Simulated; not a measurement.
# PtSe₂: X-ray emission and the states behind it

Sudovikovite (PtSe₂) in the trigonal space group P3̄m1; a = 3.724 Å and c = 5.062 Å. Calculated with the r²SCAN functional (a plane-wave cutoff of 500 eV and 12 × 12 × 6 k-points); the density of states was taken on 18 × 18 × 10 k-points. Each emission line was made from the density of states around the emitting atom, broadened by 0.2 eV (Gaussian, full width), by the core hole's lifetime and by 0.08 eV more for each eV of depth, for the lifetime of the hole that is left in the band, without transition matrix elements; energies count from the Fermi level, not from the core level.

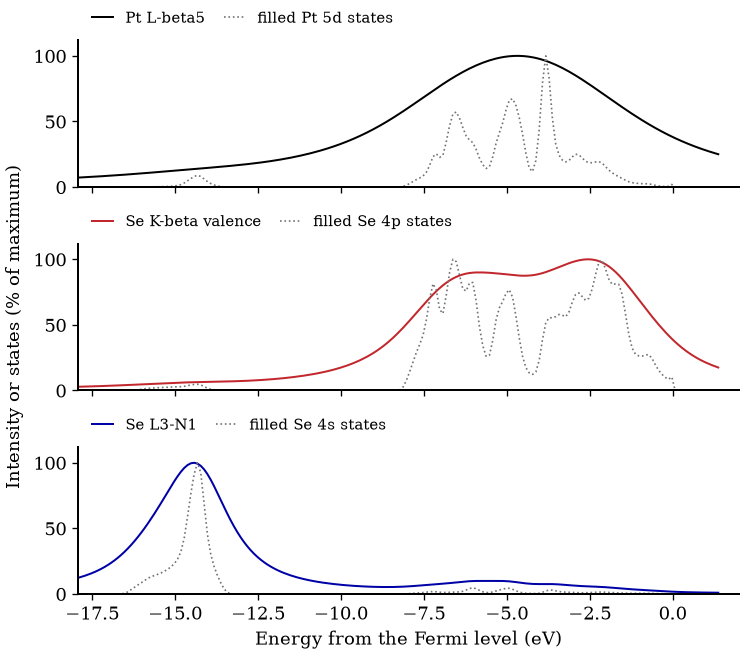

Maxima of at least 15 % of a line's height: Pt L-beta5 at −4.7 eV; Se K-beta valence at −5.8 eV (90 %) and −2.5 eV (100 %); Se L3-N1 at −14.4 eV. Each line shows only some of the states around its own atom: Pt L-beta5 the d states of Pt; Se K-beta valence the p states of Se; Se L3-N1 the s states of Se.

Spin–orbit coupling is left out; with Pt it would split and shift some states.

Run time: 38 s on 2 threads of Arm Neoverse V2, shared host (SCF, bands and DOS, r2SCAN, PtSe2, 3 atoms, k-mesh 12×12×6, cutoff 500 eV, dense mesh 18×18×10).
